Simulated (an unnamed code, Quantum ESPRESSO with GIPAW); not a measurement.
# How the field shapes the ¹⁷O line of SrAl₂B₂O₇

SrAl₂B₂O₇, trigonal, space group R32 (No. 155). Shieldings were computed by the GIPAW method with PBEsol in Quantum ESPRESSO, with the atoms as given. The field gradients at the nuclei come from a PBEsol calculation by the unnamed code on the same atoms. ¹⁷O has spin 5/2. Drawn is its central transition under fast spinning, to second order in the quadrupolar coupling, with 2.2 ppm of broadening; dotted lines mark the isotropic shifts.

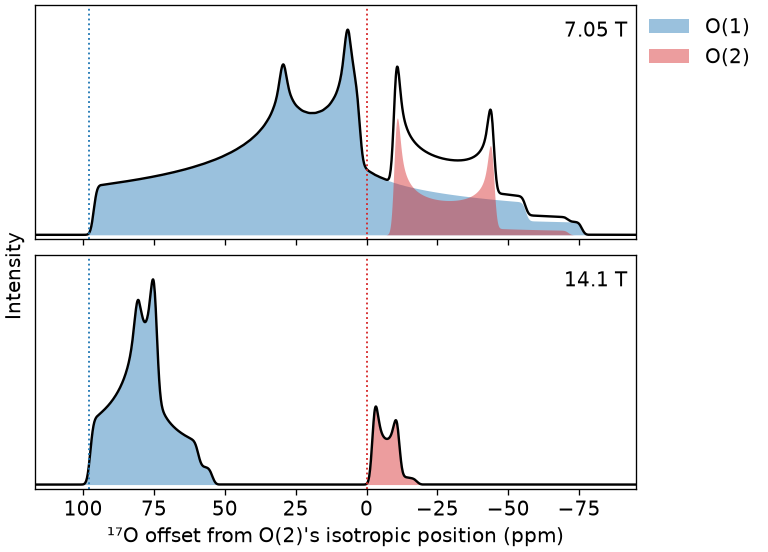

```
site                       neighbours  atoms in the computed cell  offset (ppm)  C_Q (MHz)     η
O(1)   the bridge Al–O–B (angle 138°)                           6          97.9       4.20  0.73
O(2)  the bridge Al–O–Al (angle 180°)                           1           0.0       2.80  0.00
```

The steps and horns of the line aren't separate sites; they belong to crystallites turned differently against the field. The second-order effect pulls the line to the right of its isotropic position, the centre of gravity of O(1) by 75.3 ppm at 7.05 T and by 18.8 ppm at 14.1 T. In ppm it falls with the square of the field, so the width shrinks by the same factor, 4.0.

Wall times in the study that this comes from, which may hold more runs than are used here (PBEsol, SrAl2B2O7, 12 atoms, k-mesh 4×4×4), on shared hosts:

| program | run | cutoff | hardware | wall time |
| --- | --- | --- | --- | --- |
| unnamed code | SCF and fields at the nuclei | 420 eV | 4 threads of Arm Neoverse V2 | 2.6 s |

Each time is that of one step. Some steps read the files of earlier runs, which need not all be listed here.

[This study's Quantum ESPRESSO runs used a patched development version (8.0dev).]
